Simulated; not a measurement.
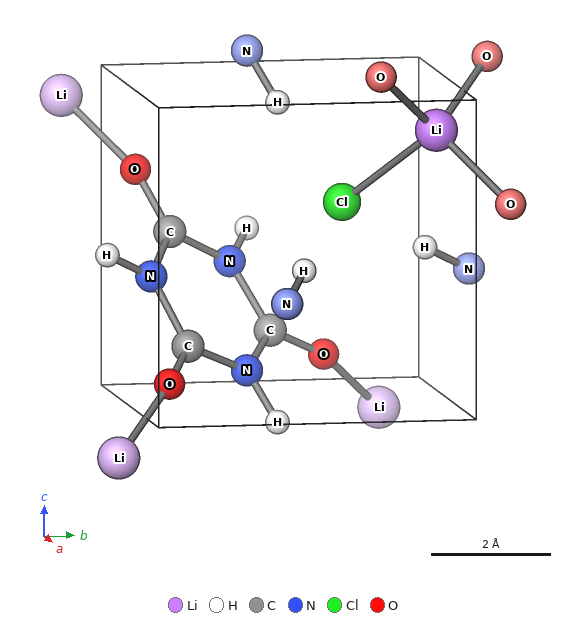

Figure 1. The structure (ball-and-stick view of the cell of the calculation, seen slightly off an axis; neighbours outside the cell are drawn fainter).

LiH3C3N3ClO3: field-gradient calculation

LiH3C3N3ClO3 (R3m, 14 atoms in the cell), computed with DFT, r2SCAN, plane-wave PAW, default files, scalar-relativistic, frozen cores, no spin polarisation.

It belongs to a series of runs on one base structure; here: functional r2SCAN at the relaxed positions. Figures and captions count atoms from 1; the log counts them from 0 in places.

**Input file**
```yaml
crystal:
  lattice:
    - [3.85395, 2.2250790699, 3.1494333333]
    - [-3.85395, 2.2250790699, 3.1494333333]
    - [0.0, -4.4501581399, 3.1494333333]
  atoms:
    - { symbol: Li, position: [0.8935570522, 0.8935570522, 0.8935570522] }
    - { symbol: H, position: [0.4701276186, 0.9345646756, 0.4701276186] }
    - { symbol: H, position: [0.4701276186, 0.4701276186, 0.9345646756] }
    - { symbol: H, position: [0.9345646756, 0.4701276186, 0.4701276186] }
    - { symbol: C, position: [0.1829994975, 0.1829994975, 0.4991906201] }
    - { symbol: C, position: [0.4991906201, 0.1829994975, 0.1829994975] }
    - { symbol: C, position: [0.1829994975, 0.4991906201, 0.1829994975] }
    - { symbol: "N", position: [0.3887882667, 0.0876036429, 0.3887882667] }
    - { symbol: "N", position: [0.3887882667, 0.3887882667, 0.0876036429] }
    - { symbol: "N", position: [0.0876036429, 0.3887882667, 0.3887882667] }
    - { symbol: Cl, position: [0.642036797, 0.642036797, 0.642036797] }
    - { symbol: O, position: [0.0915172578, 0.0915172578, 0.6837152643] }
    - { symbol: O, position: [0.6837152643, 0.0915172578, 0.0915172578] }
    - { symbol: O, position: [0.0915172578, 0.6837152643, 0.0915172578] }
kpoints:
  mp_grid: { grid: [5, 5, 5] }
scf:
  occupations: { method: fermi_dirac, width: 0.02 }
hamiltonian:
  xc: r2scan
  pseudopotentials: { kind: paw, frozen_core: stored }
output:
  forces: true
  stress: true
  populations: true
  efg:
    quadrupole_moments_barn:
      Li: -0.0401
      H: 0.00285783
      "N": 0.02044
      Cl: -0.08112
      O: -0.02558
```

Launched with:
```bash
dft run input.yaml --threads 1 --pin off --max-ram 3072MiB --backend cpu --events-out ev --progress --plain --runs-dir out
```

**Output**
```
Engine: dft, x86_64-unknown-linux-gnu
Pseudopotentials: kind: paw
Pseudopotential: Li, paw, valence charge 3, recommended cutoff 500 eV (meta_gga), Li.paw
Pseudopotential: H, paw, valence charge 1, recommended cutoff 500 eV (meta_gga), H.paw
Pseudopotential: C, paw, valence charge 4, recommended cutoff 500 eV (meta_gga), C.paw
Pseudopotential: N, paw, valence charge 5, recommended cutoff 500 eV (meta_gga), N.paw
Pseudopotential: Cl, paw, valence charge 7, recommended cutoff 500 eV (meta_gga), Cl.paw
Pseudopotential: O, paw, valence charge 6, recommended cutoff 500 eV (meta_gga), O.paw
Functional definition: r2SCAN
  parameter k0 = 0.174
  parameter k1 = 0.065
  parameter a1 = 4.9479
  exchange = r2scan_x(k0 = k0, k1 = k1, a1 = a1)
  correlation = r2scan_c
Crystal: 14 atoms, lattice volume = 162.045 Å³
Basis set: ecut = 500 eV, 4067 PW (Γ), exchange–correlation on 160×160×160 points (64 copies of the dense FFT grid, shifted against one another)
Bands: 43, of which v1, the nominal top of the filled ones, is band 29 counted from 1 (28 counted from 0)
Symmetry: 6 space group operations
Space group: R3m (ITA 160), of the structure as read, at distance tolerance 5.5e-5 Å
k-points: 19 of 125 (time reversal used)
Non-local potential: Li, projectors of the file, l = 0: 3, l = 1: 2, l = 2: 1
Non-local potential: H, projectors of the file, l = 0: 2, l = 1: 1
Non-local potential: C, projectors of the file, l = 0: 2, l = 1: 2, l = 2: 1
Non-local potential: N, projectors of the file, l = 0: 2, l = 1: 2, l = 2: 1
Non-local potential: Cl, projectors of the file, l = 0: 2, l = 1: 2, l = 2: 2
Non-local potential: O, projectors of the file, l = 0: 2, l = 1: 2, l = 2: 1
PAW form: soft (Blöchl's): semilocal exchange-correlation on the pseudo side does not see the compensation charge
PAW frozen core: C, as the file was generated: the input asks for it (`frozen_core: stored`)
PAW frozen core: N, as the file was generated: the input asks for it (`frozen_core: stored`)
PAW frozen core: Cl, as the file was generated: the input asks for it (`frozen_core: stored`)
PAW frozen core: O, as the file was generated: the input asks for it (`frozen_core: stored`)
PAW one-centre angular grid: Li, 302 points (default); XC on 327 of its mesh's 2665 points in the sphere
PAW one-centre angular grid: H, 302 points (default); XC on 160 Gauss nodes
PAW one-centre angular grid: C, 302 points (default); XC on 239 of its mesh's 2573 points in the sphere
PAW one-centre angular grid: N, 302 points (default); XC on 160 Gauss nodes
PAW one-centre angular grid: Cl, 302 points (default); XC on 160 Gauss nodes
PAW one-centre angular grid: O, 302 points (default); XC on 160 Gauss nodes
Initial density: superposition of atomic densities (neutral atoms: chi_scale 0, normalization atom), corrected by the library's trained network
Initial wavefunctions: pseudopotential atomic-orbital guess
Functional: x = r2scan, c = r2scan; τ floored in thin density (d = 2e-4 eV/Å³)
SCF iter   1: F=—  HF=-4956.374136 eV  |F-HF|=—  |Δ(HF+E_count)|=         —  Δρ=1.21e-2  dr2=2.87e-1  dr2_τ=1.50e0  ethr=1.77e-3  ⟨swp⟩=6.2  Hψ=3843  notcnv=0  defer=33
preconditioner: auto → Resta (q_TF=auto, 2.299 Å⁻¹)  ε∞=2.5  [insulator: Δε(μ)=5.535 eV  Ē_g=17.767 eV  σ=0.020 eV  W_gap=1.00  n_scr=26 (ndim 8)  ℏωp=21.8 eV  f_vac=0.167  D(μ)=0.00/eV (n_scr^D=0)  ε∞_Penn≈2.5]
SCF iter   2: F=—  HF=-4956.396111 eV  |F-HF|=—  |Δ(HF+E_count)|=   2.20e-2  Δρ=6.45e-3  dr2=3.06e-2  dr2_τ=1.22e-2  ethr=4.94e-4  ⟨swp⟩=2.3  Hψ=1602  notcnv=0  defer=153
SCF iter   3: F=—  HF=-4956.390776 eV  |F-HF|=—  |Δ(HF+E_count)|=   5.34e-3  Δρ=2.37e-3  dr2=5.59e-3  dr2_τ=5.27e-4  ethr=5.28e-5  ⟨swp⟩=2.0  Hψ=1282  notcnv=0  defer=153
SCF iter   4: F=—  HF=-4956.390252 eV  |F-HF|=—  |Δ(HF+E_count)|=   5.24e-4  Δρ=1.05e-3  dr2=1.07e-3  dr2_τ=5.13e-5  ethr=9.64e-6  ⟨swp⟩=3.0  Hψ=1268  notcnv=0  defer=153
SCF iter   5: F=—  HF=-4956.390187 eV  |F-HF|=—  |Δ(HF+E_count)|=   6.53e-5  Δρ=2.15e-4  dr2=5.43e-5  dr2_τ=4.92e-6  ethr=1.85e-6  ⟨swp⟩=3.0  Hψ=1348  notcnv=0  defer=153
SCF iter   6: F=—  HF=-4956.390193 eV  |F-HF|=—  |Δ(HF+E_count)|=   6.43e-6  Δρ=4.22e-5  dr2=2.66e-6  dr2_τ=3.71e-7  ethr=9.36e-8  ⟨swp⟩=2.0  Hψ=1114  notcnv=0  defer=153
SCF iter   7: F=—  HF=-4956.390195 eV  |F-HF|=—  |Δ(HF+E_count)|=   2.27e-6  Δρ=7.72e-6  dr2=1.01e-7  dr2_τ=6.52e-9  ethr=4.58e-9  ⟨swp⟩=2.0  Hψ=1190  notcnv=0  defer=153
SCF iter   8: F=-4956.390195 eV  HF=-4956.390195 eV  |F-HF|=2.78e-9  |Δ(HF+E_count)|=   1.22e-7  Δρ=1.45e-6  dr2=3.14e-9  dr2_τ=4.63e-10  ethr=1.72e-10  ⟨swp⟩=12.3  Hψ=4524  notcnv=0
SCF 1 converged in 8 iterations: F = -4956.390195 eV  dr2 = 3.14e-9
  greatest PAW one-centre occupation: 0.999 electrons in one spin orbital (limit 2), on the Li atom at site 0 (counted from 0), in its partial waves of l = 0
```

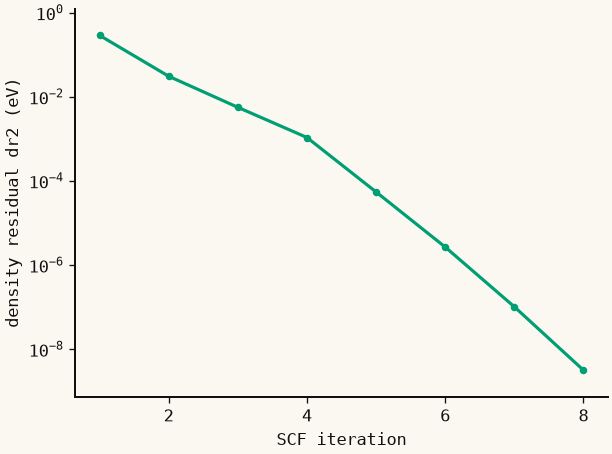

Figure 2. Convergence of the self-consistent field: density residual dr2 against the SCF iteration. The residual falls at every step.

```
SCF converged after 8 iterations
Free energy (F): -4956.390195 eV
Harris-Foulkes:  -4956.390195 eV  (|F-HF|=2.78e-9)
Internal energy: -4956.390195 eV  (E = F + TS)
E sigma→0 (E₀):  -4956.390195 eV
Fermi energy:    2.868505 eV
--- Per-component energies (eV) ---
  E_band       = -520.174603
  E_kinetic    = 1421.007978
  E_local      = -3923.676494  (includes V_loc(G=0)·N_el)
  E_nonlocal   = 359.459563
  E_hartree    = 1360.472116
  E_xc         = -675.280966
  E_vxc        = -949.769827  (∫ρ·V_xc dr)
  E_paw        = -1862.555865  (= ΣΔE_a)
  E_vpaw       = -207.694080  (= ΣTr[D̂ρ^β])
  E_aug_tail   = 0.001853  (compensation charges beyond the density's cutoff)
  E_vtau       = 59.551240  (kinetic-family band-sum trace: ∫τ·v_τ [+ j·A + Jᵃ·Aᵃ] dr)
  E_ewald      = -1635.818382
  E_smearing   = -0.000000  (= −TS)
  E_closure    = -0.000000  (closes the sum)
  Σ components = -4956.390195   (vs F -4956.390195, Δ=0.00e0)
--- Forces (eV/Å), atoms counted from 1 ---
  atom   1  Li     0.00000000    -0.00000000     0.02337289
  atom   2  H     -0.32287704     0.18641314    -0.01643496
  atom   3  H      0.00000000    -0.37282629    -0.01643496
  atom   4  H      0.32287704     0.18641314    -0.01643496
  atom   5  C      0.00000000    -0.23269595     0.00254529
  atom   6  C      0.20152060     0.11634797     0.00254529
  atom   7  C     -0.20152060     0.11634797     0.00254529
  atom   8  N      0.06008137    -0.03468799     0.01751442
  atom   9  N      0.00000000     0.06937599     0.01751442
  atom  10  N     -0.06008137    -0.03468799     0.01751442
  atom  11  Cl     0.00000000     0.00000000    -0.03671051
  atom  12  O      0.00000000     0.67482043     0.00083302
  atom  13  O     -0.58441164    -0.33741022     0.00083302
  atom  14  O      0.58441164    -0.33741022     0.00083302
  max |Σ_I F_I| component: 3.57e-5 eV/Å
--- Stress (GPa, compression-positive) ---
       -2.681367       0.000000       0.000000
        0.000000      -2.681367      -0.000000
       -0.000000      -0.000000       0.210555
  P = ⅓ Tr σ = -1.7174 GPa (-17.174 kbar)
--- PAW observables at the nuclei: V_zz in 10²¹ V/m², potentials from the cell's mean, atoms counted from 1 ---
  atom   1  Li V_zz =    +0.063908   η = 0.0000   by run symmetry: allowed   C_q = -0.0620 MHz
            electrostatic potential = -165.758118 V   contact ρ = none
  atom   2  H  V_zz =    +2.500095   η = 0.1949   by run symmetry: allowed   C_q = +0.1728 MHz
            electrostatic potential = -34.132566 V   contact ρ = none
  atom   3  H  V_zz =    +2.500095   η = 0.1949   by run symmetry: allowed   C_q = +0.1728 MHz
            electrostatic potential = -34.132566 V   contact ρ = none
  atom   4  H  V_zz =    +2.500095   η = 0.1949   by run symmetry: allowed   C_q = +0.1728 MHz
            electrostatic potential = -34.132566 V   contact ρ = none
  atom   5  C  V_zz =    +2.496801   η = 0.5105   by run symmetry: allowed
            electrostatic potential = -404.547763 V   contact ρ = none
  atom   6  C  V_zz =    +2.496801   η = 0.5105   by run symmetry: allowed
            electrostatic potential = -404.547763 V   contact ρ = none
  atom   7  C  V_zz =    +2.496801   η = 0.5105   by run symmetry: allowed
            electrostatic potential = -404.547763 V   contact ρ = none
  atom   8  N  V_zz =    -7.108098   η = 0.5037   by run symmetry: allowed   C_q = -3.5131 MHz
            electrostatic potential = -506.241155 V   contact ρ = none
  atom   9  N  V_zz =    -7.108098   η = 0.5037   by run symmetry: allowed   C_q = -3.5131 MHz
            electrostatic potential = -506.241155 V   contact ρ = none
  atom  10  N  V_zz =    -7.108098   η = 0.5037   by run symmetry: allowed   C_q = -3.5131 MHz
            electrostatic potential = -506.241155 V   contact ρ = none
  atom  11  Cl V_zz =    -0.971953   η = 0.0000   by run symmetry: allowed   C_q = +1.9065 MHz
            electrostatic potential = -1771.913081 V   contact ρ = none
  atom  12  O  V_zz =   -14.623511   η = 0.5754   by run symmetry: allowed   C_q = +9.0450 MHz
            electrostatic potential = -616.298275 V   contact ρ = none
  atom  13  O  V_zz =   -14.623511   η = 0.5754   by run symmetry: allowed   C_q = +9.0450 MHz
            electrostatic potential = -616.298275 V   contact ρ = none
  atom  14  O  V_zz =   -14.623511   η = 0.5754   by run symmetry: allowed   C_q = +9.0450 MHz
            electrostatic potential = -616.298275 V   contact ρ = none
--- Band table (eV; the first three rows and the last of 19) ---
  k-point 0: bands = ["-43.2265", "-22.1879", "-21.2036", "-21.2036", "-18.8982", "-17.4189", "-17.4189", "-12.6685", "-10.9315", "-10.9315", "-8.9239", "-8.8188", "-6.0435", "-6.0100", "-6.0100", "-5.6732", "-4.8638", "-4.8638", "-4.2847", "-4.2847", "-1.1032", "-1.0835", "-1.0835", "-0.4277", "-0.4277", "-0.2372", "0.0142", "0.0142", "0.1966", "5.7821", "5.7821", "7.0019", "8.4086", "9.5930", "9.5930", "9.8747", "11.1704", "11.1704", "11.8326", "11.8326", "12.4135", "12.4135", "12.4928"]
  k-point 1: bands = ["-43.2265", "-22.1773", "-21.2179", "-21.2031", "-18.8992", "-17.4197", "-17.4159", "-12.6540", "-10.9363", "-10.9210", "-9.0086", "-8.8168", "-6.0911", "-6.0241", "-5.8702", "-5.7098", "-4.8916", "-4.8329", "-4.2967", "-4.1604", "-1.1076", "-1.0714", "-1.0352", "-0.5750", "-0.4126", "-0.1480", "-0.0692", "0.0222", "0.1202", "5.6838", "5.7763", "7.3043", "8.5400", "9.4969", "9.7134", "9.9832", "10.9594", "10.9614", "11.8763", "11.9963", "12.2446", "12.4451", "12.5287"]
  k-point 2: bands = ["-43.2265", "-22.1594", "-21.2417", "-21.2022", "-18.9007", "-17.4208", "-17.4110", "-12.6307", "-10.9440", "-10.8997", "-9.1446", "-8.8135", "-6.0460", "-6.0172", "-5.8890", "-5.6904", "-4.8962", "-4.7832", "-4.3170", "-3.9837", "-1.0929", "-1.0229", "-0.9239", "-0.8002", "-0.4167", "-0.2289", "-0.0430", "-0.0417", "0.0693", "5.5233", "5.7703", "8.0413", "8.7440", "9.0841", "9.9091", "10.1404", "10.7751", "10.7810", "11.7814", "12.0699", "12.2148", "12.3377", "12.8456"]
  k-point 18: bands = ["-43.2265", "-22.1172", "-21.2442", "-21.2400", "-18.9375", "-17.4045", "-17.4000", "-12.6571", "-10.9281", "-10.9239", "-8.9866", "-8.7726", "-6.3187", "-6.0717", "-6.0195", "-5.8512", "-4.8727", "-4.8244", "-3.8280", "-3.8254", "-1.1638", "-1.0973", "-0.8225", "-0.7339", "-0.6142", "-0.2517", "-0.0450", "-0.0095", "0.1851", "5.6400", "5.6530", "8.6026", "9.0307", "9.6223", "9.6382", "10.4258", "10.5824", "10.7771", "11.1469", "11.5828", "11.8754", "12.0204", "12.7004"]
--- Löwdin populations: 14 sites ---
  site symbol       q [e]
     0     Li      2.2564
     1      H      0.6740
     2      H      0.6740
     3      H      0.6740
     4      C      3.3995
     5      C      3.3995
     6      C      3.3995
     7      N      5.2741
     8      N      5.2741
     9      N      5.2741
    10     Cl      7.5904
    11      O      6.4965
    12      O      6.4965
    13      O      6.4965
  spilling = 0.010709 (of n_electrons = 58.000000)
```

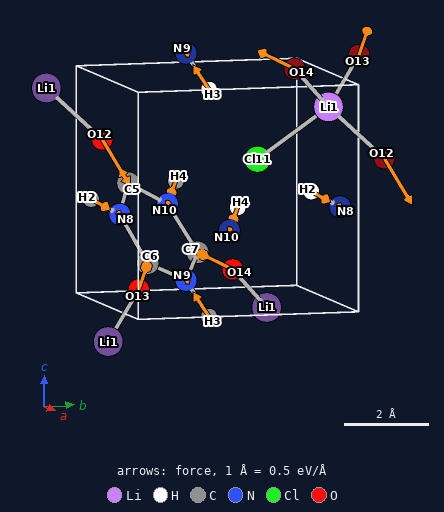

Figure 3. Forces on the atoms as orange arrows (ball-and-stick view of the cell of the calculation, seen slightly off an axis; neighbours outside the cell are drawn fainter; atoms are numbered from 1 in the order of the input); the smallest are left out. The largest act on all 3 O atoms (0.67 eV/Å); all 3 H atoms (0.37 eV/Å); all 3 C atoms (0.23 eV/Å). The geometry is not a stationary point of this energy.

**Summary**

```csv
quantity,value
outcome,converged
space group (tolerance 0.01 Å),R3m (160)
electrons treated,58
free energy,−4956.3902 eV
Fermi energy,2.869 eV
gap on the k-point mesh,5.28 eV
pressure,−1.72 GPa
field gradient V_zz (10²¹ V/m²),"Li 0.0639, H 2.50, H 2.50, H 2.50, C 2.50, C 2.50, C 2.50, N −7.11 (the first 8 of 14 sites)"
"largest force (length of the vector), held atoms and coordinates included",0.675 eV/Å
hardware,"1 thread of Intel Xeon @ 2.50GHz (Skylake/Cascade Lake), 64 GiB of memory available, shared host"
wall time,38 s
peak memory,0.71 GiB
```

The source structure is a doubtful database entry.
